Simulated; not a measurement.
**Molecular dynamics of C3H3F3**

The run: molecular dynamics of C3H3F3, SMILES CC(F)=C(F)F. Method and program: RKS r2SCAN/def2-SVP.

The geometry comes from this level: PBE0-D4/def2-TZVP.

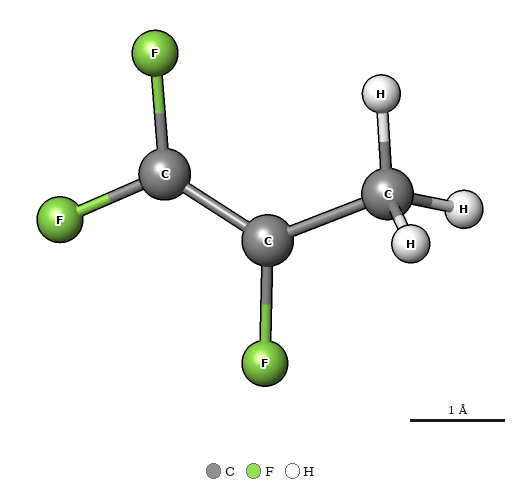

**Figure 1.** The starting structure (ball-and-stick view, seen at an oblique angle).

**Input file**
```yaml
crystal:
  periodic: [false, false, false]
  atoms:
    - {symbol: C, position_ang: [-0.168240, -0.928920, 0.696475]}
    - {symbol: C, position_ang: [0.337484, -0.050488, -0.376227]}
    - {symbol: F, position_ang: [1.248177, -0.601405, -1.194849]}
    - {symbol: C, position_ang: [-0.012628, 1.204488, -0.605924]}
    - {symbol: F, position_ang: [0.463754, 1.949977, -1.573734]}
    - {symbol: F, position_ang: [-0.893032, 1.860647, 0.121300]}
    - {symbol: H, position_ang: [0.653693, -1.259902, 1.337170]}
    - {symbol: H, position_ang: [-0.641345, -1.817590, 0.269813]}
    - {symbol: H, position_ang: [-0.899362, -0.403208, 1.308877]}
basis:
  gaussian: {orbitals: def2-SVP}
hamiltonian: {xc: {name: r2SCAN}}
md: {timestep: 1 fs, n_steps: 20, ensemble: nve, temperature: 500, initial_velocities: maxwell_boltzmann, seed: 814}
```

Machine: 4 threads of Intel Xeon, 15 GiB of memory available, shared host.

Command:
```bash
dft run in.yaml --threads 4 --pin off --events-out ev --progress --plain --max-ram 10444MiB
```

**Log**
```
Functional definition: r2SCAN
  name "r2SCAN"
  cite "Furness, Kaplan, Ning, Perdew & Sun, J. Phys. Chem. Lett. 11, 8208 (2020) doi:10.1021/acs.jpclett.0c02405"
  cite "Furness, Kaplan, Ning, Perdew & Sun, J. Phys. Chem. Lett. 11, 9248 (2020) doi:10.1021/acs.jpclett.0c03077"
  parent r2scan
  parameter k0 = 0.174
  parameter k1 = 0.065
  parameter a1 = 4.9479
  exchange = r2scan_x(k0 = k0, k1 = k1, a1 = a1)
  correlation = r2scan_c
1092 factors; their error is unknown
mean field evaluation 1: about -11290.4943 eV, gradient 4.7e1 eV
mean field evaluation 2: about -11286.4754 eV, gradient 5.9e1 eV
mean field evaluation 4: about -11295.4060 eV, gradient 3.6e0 eV
mean field evaluation 8: about -11295.3693 eV, gradient 2.7e-1 eV
mean field evaluation 16: about -11295.3695 eV, gradient 3.4e-5 eV
mean field -11295.36948011 eV, -415.0971721178 hartree, gradient 3.4e-5 eV, S^2 0.000000; 0 other end points of the search recorded, 0 dependent functions left out
the calculation of the forces begins
reference -11295.36948626 eV, -415.0971723435 hartree; 24, 24 occupied and 75, 75 virtual orbitals, 1092 factors
md step     0: t =     0.00 fs  T =   500.0 K  F+E_penalty+E_count = -11295.36948011 eV  E_kin = 0.452410 eV  conserved = -11294.91707012 eV  (28 SCF iters)
these checks for a lower state are left out or cut short: starts, cluster_reference, orbital_swaps, neighbouring_geometries, increment
1092 factors; their error is unknown
mean field -11295.34928340 eV, -415.0964299023 hartree, gradient 1.3e-5 eV, S^2 0.000000; 0 other end points of the search recorded, 0 dependent functions left out
[... from here on the field's lines of each further geometry are left out, up to the last ...]
md step     1: t =     1.00 fs  T =   478.4 K  F+E_penalty+E_count = -11295.34928340 eV  E_kin = 0.432853 eV  conserved = -11294.91643021 eV  (31 SCF iters)
md step     2: t =     2.00 fs  T =   409.4 K  F+E_penalty+E_count = -11295.28429620 eV  E_kin = 0.370398 eV  conserved = -11294.91389796 eV  (31 SCF iters)
md step     3: t =     3.00 fs  T =   332.1 K  F+E_penalty+E_count = -11295.21233170 eV  E_kin = 0.300481 eV  conserved = -11294.91185036 eV  (31 SCF iters)
md step     4: t =     4.00 fs  T =   280.1 K  F+E_penalty+E_count = -11295.16505048 eV  E_kin = 0.253443 eV  conserved = -11294.91160785 eV  (31 SCF iters)
md step     5: t =     5.00 fs  T =   257.8 K  F+E_penalty+E_count = -11295.14636445 eV  E_kin = 0.233260 eV  conserved = -11294.91310479 eV  (32 SCF iters)
md step     6: t =     6.00 fs  T =   242.4 K  F+E_penalty+E_count = -11295.13403673 eV  E_kin = 0.219313 eV  conserved = -11294.91472422 eV  (32 SCF iters)
md step     7: t =     7.00 fs  T =   212.0 K  F+E_penalty+E_count = -11295.10585206 eV  E_kin = 0.191819 eV  conserved = -11294.91403276 eV  (32 SCF iters)
md step     8: t =     8.00 fs  T =   180.2 K  F+E_penalty+E_count = -11295.07428747 eV  E_kin = 0.163044 eV  conserved = -11294.91124354 eV  (32 SCF iters)
md step     9: t =     9.00 fs  T =   186.4 K  F+E_penalty+E_count = -11295.07934184 eV  E_kin = 0.168619 eV  conserved = -11294.91072303 eV  (32 SCF iters)
md step    10: t =    10.00 fs  T =   236.2 K  F+E_penalty+E_count = -11295.12755863 eV  E_kin = 0.213721 eV  conserved = -11294.91383721 eV  (32 SCF iters)
md step    11: t =    11.00 fs  T =   284.7 K  F+E_penalty+E_count = -11295.17392129 eV  E_kin = 0.257634 eV  conserved = -11294.91628706 eV  (32 SCF iters)
md step    12: t =    12.00 fs  T =   292.7 K  F+E_penalty+E_count = -11295.18049358 eV  E_kin = 0.264822 eV  conserved = -11294.91567130 eV  (31 SCF iters)
md step    13: t =    13.00 fs  T =   265.7 K  F+E_penalty+E_count = -11295.15395366 eV  E_kin = 0.240442 eV  conserved = -11294.91351167 eV  (32 SCF iters)
md step    14: t =    14.00 fs  T =   236.7 K  F+E_penalty+E_count = -11295.12617829 eV  E_kin = 0.214184 eV  conserved = -11294.91199385 eV  (32 SCF iters)
md step    15: t =    15.00 fs  T =   230.0 K  F+E_penalty+E_count = -11295.12038725 eV  E_kin = 0.208131 eV  conserved = -11294.91225663 eV  (31 SCF iters)
md step    16: t =    16.00 fs  T =   241.4 K  F+E_penalty+E_count = -11295.13248944 eV  E_kin = 0.218450 eV  conserved = -11294.91403955 eV  (32 SCF iters)
md step    17: t =    17.00 fs  T =   243.5 K  F+E_penalty+E_count = -11295.13584538 eV  E_kin = 0.220348 eV  conserved = -11294.91549745 eV  (30 SCF iters)
md step    18: t =    18.00 fs  T =   216.6 K  F+E_penalty+E_count = -11295.11035323 eV  E_kin = 0.195985 eV  conserved = -11294.91436868 eV  (32 SCF iters)
md step    19: t =    19.00 fs  T =   179.4 K  F+E_penalty+E_count = -11295.07390903 eV  E_kin = 0.162356 eV  conserved = -11294.91155306 eV  (32 SCF iters)
the calculation of the forces begins
reference -11295.06657682 eV, -415.0860406271 hartree; 24, 24 occupied and 75, 75 virtual orbitals, 1092 factors
1092 factors; their error is unknown
mean field evaluation 192: about -11295.0666 eV, gradient 3.8e-2 eV
mean field -11295.06657074 eV, -415.0860404037 hartree, gradient 1.5e-5 eV, S^2 0.000000; 1 other end points of the search recorded, 0 dependent functions left out
the calculation of the forces begins
reference -11295.06657682 eV, -415.0860406271 hartree; 24, 24 occupied and 75, 75 virtual orbitals, 1092 factors
md step    20: t =    20.00 fs  T =   171.7 K  F+E_penalty+E_count = -11295.06657074 eV  E_kin = 0.155382 eV  conserved = -11294.91118916 eV  (30 SCF iters)
```

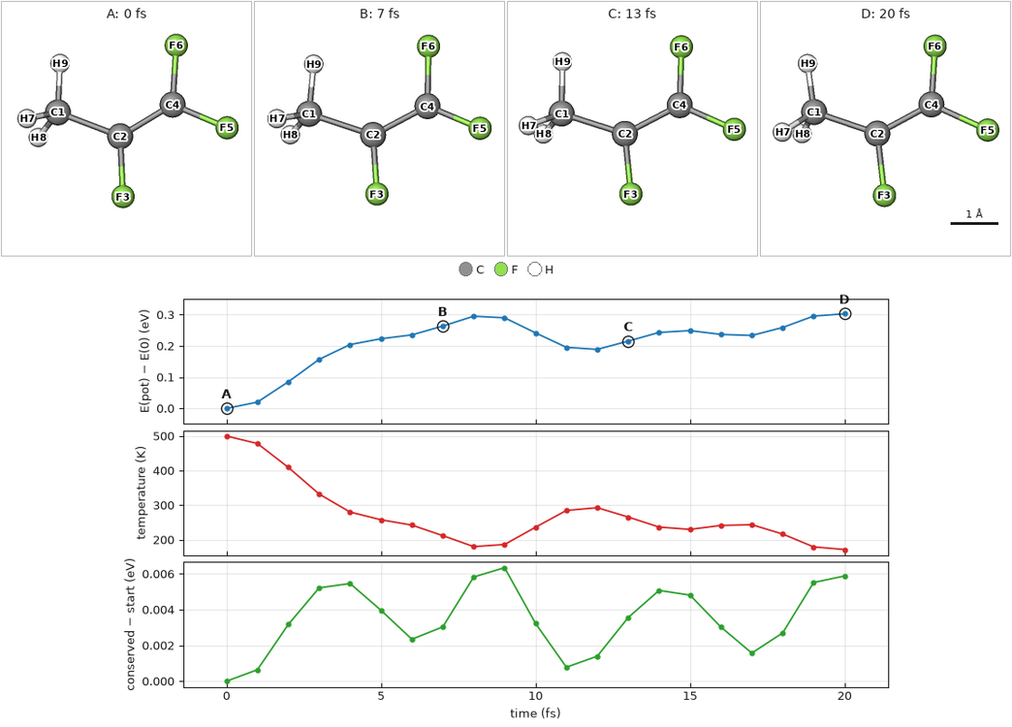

**Figure 2.** Frames of the molecular dynamics (ball-and-stick, seen at a tilt) above the curves, on which the letters mark them. The trajectory kept here has 21 frames over 20 fs. The temperature starts at 500 K, ranges from 172 to 500 K and averages 236 K over the second half. The potential energy ends 0.303 eV above its first value. The conserved quantity stays within 0.0063 eV. After an unweighted best fit of the last frame on the first, the root-mean-square displacement is 0.14 Å.

```
Total energy: -11295.06657682 eV, -415.0860406271 hartree
Atom 0 at    -0.144229    -0.960840     0.755273 Å, force     0.959596     0.019632    -1.148997 eV/Å
Atom 1 at     0.349273    -0.036632    -0.292129 Å, force     0.469927     0.036871    -1.264014 eV/Å
Atom 2 at     1.195665    -0.562373    -1.226191 Å, force    -0.012532    -0.363901     0.794248 eV/Å
Atom 3 at    -0.035827     1.197149    -0.606361 Å, force     1.076126     1.296282    -1.130136 eV/Å
Atom 4 at     0.539104     1.968923    -1.605989 Å, force    -1.301183    -1.449160     1.804919 eV/Å
Atom 5 at    -0.929548     1.833839     0.094765 Å, force    -0.384421     0.788403     0.172514 eV/Å
Atom 6 at     0.706681    -1.508839     1.147477 Å, force     0.431458    -0.068759     0.543525 eV/Å
Atom 7 at    -0.719621    -1.703394     0.251351 Å, force    -0.861629    -1.066904    -0.583170 eV/Å
Atom 8 at    -0.766416    -0.553259     1.518321 Å, force    -0.377344     0.807535     0.811112 eV/Å
Dipole moment:    -0.197456    -0.270352     0.368543 e Å
```

**Trajectory as extended XYZ (Å, eV, eV/Å), 11 of the 21 frames kept, from step=0 to step=20**
```
9
Properties=species:S:1:pos:R:3:forces:R:3 step=0 time_fs=0.0 energy=-11295.36948 temperature=500.0
C    -0.1682   -0.9289    0.6965    0.0050   0.1523  -0.0852
C     0.3375   -0.0505   -0.3762    0.1952  -0.6972   0.1265
F     1.2482   -0.6014   -1.1948    0.1672  -0.0996  -0.1512
C    -0.0126    1.2045   -0.6059   -0.1941   0.6793  -0.1183
F     0.4638    1.9500   -1.5737    0.1448   0.1202  -0.2385
F    -0.8930    1.8606    0.1213   -0.2161   0.1010   0.2092
H     0.6537   -1.2599    1.3372    0.2299  -0.1179   0.1814
H    -0.6413   -1.8176    0.2698   -0.1227  -0.2695  -0.1092
H    -0.8994   -0.4032    1.3089   -0.2092   0.1315   0.1853
9
Properties=species:S:1:pos:R:3:forces:R:3 step=2 time_fs=2.0 energy=-11295.28430 temperature=409.4
C    -0.1607   -0.9453    0.6954   -1.0393   0.2597   0.3918
C     0.3443   -0.0387   -0.3678   -0.0525  -1.2403   0.4224
F     1.2304   -0.5896   -1.1890    0.8055  -0.4426  -0.6664
C    -0.0057    1.2068   -0.6261   -0.9217   0.5312   0.9902
F     0.4695    1.9482   -1.5712    0.4127   0.5601  -0.8432
F    -0.8938    1.8523    0.1182   -0.0669   0.1440  -0.0061
H     0.6568   -1.2691    1.3662   -0.0034  -0.1230  -0.2510
H    -0.6859   -1.8601    0.2609    0.5536   0.9515   0.4594
H    -0.8686   -0.3555    1.3424    0.3120  -0.6405  -0.4971
9
Properties=species:S:1:pos:R:3:forces:R:3 step=4 time_fs=4.0 energy=-11295.16505 temperature=280.1
C    -0.1563   -0.9607    0.6955   -0.9743   0.7614   0.7735
C     0.3509   -0.0308   -0.3581   -0.3883  -1.2755   0.5779
F     1.2142   -0.5786   -1.1845    1.3918  -0.7942  -1.1387
C    -0.0018    1.2108   -0.6431   -1.3766  -0.0110   1.9562
F     0.4760    1.9475   -1.5704    0.6322   0.9502  -1.3409
F    -0.8947    1.8442    0.1151   -0.0167   0.2657  -0.1401
H     0.6600   -1.2829    1.3860   -0.1777  -0.1096  -0.5742
H    -0.7107   -1.8689    0.2682    0.6750   1.1113   0.5025
H    -0.8275   -0.3309    1.3584    0.2346  -0.8984  -0.6162
9
Properties=species:S:1:pos:R:3:forces:R:3 step=6 time_fs=6.0 energy=-11295.13404 temperature=242.4
C    -0.1548   -0.9737    0.6981    0.0326   1.5609   0.7260
C     0.3563   -0.0269   -0.3466   -0.6824  -0.9582   0.5100
F     1.2008   -0.5693   -1.1823    1.8073  -1.0741  -1.4564
C    -0.0021    1.2148   -0.6539   -1.4255  -0.6299   2.4717
F     0.4838    1.9487   -1.5723    0.6820   1.0872  -1.4929
F    -0.8956    1.8366    0.1118   -0.0894   0.4611  -0.1567
H     0.6571   -1.3011    1.3846   -0.0420  -0.1639  -0.5528
H    -0.7113   -1.8378    0.2934    0.1163   0.1862   0.0075
H    -0.7787   -0.3391    1.3525   -0.3989  -0.4692  -0.0565
9
Properties=species:S:1:pos:R:3:forces:R:3 step=8 time_fs=8.0 energy=-11295.07429 temperature=180.2
C    -0.1531   -0.9816    0.7029    1.1320   2.2231   0.3501
C     0.3595   -0.0261   -0.3335   -0.8049  -0.5536   0.2069
F     1.1910   -0.5622   -1.1830    1.9553  -1.2089  -1.5191
C    -0.0070    1.2167   -0.6568   -1.0523  -0.9573   2.3394
F     0.4930    1.9521   -1.5772    0.4813   0.8423  -1.1636
F    -0.8968    1.8300    0.1081   -0.2703   0.7054  -0.0613
H     0.6532   -1.3257    1.3628    0.3112  -0.2674  -0.2460
H    -0.7082   -1.8006    0.3184   -0.6825  -1.0342  -0.6527
H    -0.7455   -0.3643    1.3451   -1.0698   0.2505   0.7463
9
Properties=species:S:1:pos:R:3:forces:R:3 step=10 time_fs=10.0 energy=-11295.12756 temperature=236.2
C    -0.1482   -0.9827    0.7088    0.4753   1.7555   0.1109
C     0.3602   -0.0271   -0.3197   -0.7033  -0.2264  -0.2710
F     1.1852   -0.5574   -1.1867    1.8200  -1.1784  -1.3011
C    -0.0151    1.2157   -0.6524   -0.3815  -0.8741   1.6431
F     0.5031    1.9571   -1.5844    0.0721   0.2913  -0.4603
F    -0.8985    1.8249    0.1044   -0.5191   0.9646   0.1120
H     0.6608   -1.3604    1.3314    0.4709  -0.2796   0.0109
H    -0.7284   -1.7986    0.3204   -0.4211  -0.6697  -0.5526
H    -0.7508   -0.3820    1.3641   -0.8133   0.2168   0.7080
9
Properties=species:S:1:pos:R:3:forces:R:3 step=12 time_fs=12.0 energy=-11295.18049 temperature=292.7
C    -0.1420   -0.9783    0.7153   -1.0164   0.6048   0.4389
C     0.3587   -0.0288   -0.3069   -0.4214  -0.0412  -0.8097
F     1.1831   -0.5551   -1.1931    1.4748  -1.0221  -0.8719
C    -0.0245    1.2119   -0.6428    0.3645  -0.4961   0.6851
F     0.5134    1.9627   -1.5925   -0.4069  -0.3533   0.3543
F    -0.9013    1.8217    0.1008   -0.7711   1.1883   0.3089
H     0.6850   -1.4051    1.2996    0.1118  -0.0444  -0.0491
H    -0.7630   -1.8201    0.3026    0.4939   0.5600   0.0262
H    -0.7853   -0.3930    1.4082    0.1708  -0.3960  -0.0828
9
Properties=species:S:1:pos:R:3:forces:R:3 step=14 time_fs=14.0 energy=-11295.12618 temperature=236.7
C    -0.1388   -0.9718    0.7231   -1.4292  -0.3528   0.7605
C     0.3558   -0.0307   -0.2966   -0.0696   0.0061  -1.2634
F     1.1839   -0.5548   -1.2012    1.0341  -0.8118  -0.3535
C    -0.0328    1.2066   -0.6309    0.9721   0.0078  -0.2172
F     0.5228    1.9676   -1.5998   -0.8235  -0.9026   1.0510
F    -0.9056    1.8209    0.0979   -0.9421   1.3144   0.4612
H     0.7131   -1.4512    1.2658   -0.4125   0.3113  -0.1876
H    -0.7802   -1.8223    0.2848    0.8677   1.0317   0.2996
H    -0.8142   -0.4179    1.4501    0.8030  -0.6040  -0.5506
9
Properties=species:S:1:pos:R:3:forces:R:3 step=16 time_fs=16.0 energy=-11295.13249 temperature=241.4
C    -0.1399   -0.9664    0.7333   -0.6763  -0.7102   0.4732
C     0.3527   -0.0326   -0.2904    0.2333  -0.0197  -1.5052
F     1.1868   -0.5562   -1.2101    0.6000  -0.6138   0.1403
C    -0.0380    1.2013   -0.6197    1.3066   0.5252  -0.8589
F     0.5306    1.9707   -1.6051   -1.1134  -1.2704   1.5254
F    -0.9118    1.8227    0.0959   -0.9505   1.2911   0.5029
H     0.7263   -1.4859    1.2253   -0.5597   0.4810  -0.0924
H    -0.7660   -1.7873    0.2774    0.4828   0.5257   0.1023
H    -0.8143   -0.4645    1.4727    0.6771  -0.2088  -0.2877
9
Properties=species:S:1:pos:R:3:forces:R:3 step=18 time_fs=18.0 energy=-11295.11035 temperature=216.6
C    -0.1431   -0.9631    0.7449    0.7090  -0.3248  -0.3610
C     0.3503   -0.0346   -0.2889    0.4139  -0.0323  -1.4857
F     1.1910   -0.5588   -1.2187    0.2398  -0.4637   0.5358
C    -0.0390    1.1976   -0.6112    1.3258   0.9868  -1.1610
F     0.5361    1.9713   -1.6073   -1.2690  -1.4487   1.7703
F    -0.9199    1.8272    0.0950   -0.7540   1.1019   0.3990
H     0.7195   -1.5030    1.1819   -0.1728   0.3072   0.2334
H    -0.7349   -1.7340    0.2729   -0.4501  -0.6418  -0.4729
H    -0.7900   -0.5182    1.4858   -0.0426   0.5153   0.5421
9
Properties=species:S:1:pos:R:3:forces:R:3 step=20 time_fs=20.0 energy=-11295.06657 temperature=171.7
C    -0.1442   -0.9608    0.7553    0.9596   0.0196  -1.1490
C     0.3493   -0.0366   -0.2921    0.4699   0.0369  -1.2640
F     1.1957   -0.5624   -1.2262   -0.0125  -0.3639   0.7942
C    -0.0358    1.1971   -0.6064    1.0761   1.2963  -1.1301
F     0.5391    1.9689   -1.6060   -1.3012  -1.4492   1.8049
F    -0.9295    1.8338    0.0948   -0.3844   0.7884   0.1725
H     0.7067   -1.5088    1.1475    0.4315  -0.0688   0.5435
H    -0.7196   -1.7034    0.2514   -0.8616  -1.0669  -0.5832
H    -0.7664   -0.5533    1.5183   -0.3773   0.8075   0.8111
```

**Summary**

```tsv
quantity	value
outcome	finished
mean temperature over the second half	236 K
trajectory	20 steps, 20 fs
ensemble	nve
temperature in the input	500 K
time step	1 fs
potential energy (last step)	−11295.0666 eV
SCF solution under orbital rotations (last step)	stable
largest force (length of the vector) (last step)	2.655 eV/Å
dipole moment (last step)	2.39 D
wall time	19 s (CPU time 70 s)
peak memory	0.41 GiB
```

**Notes**

So short a trajectory is not equilibrated.
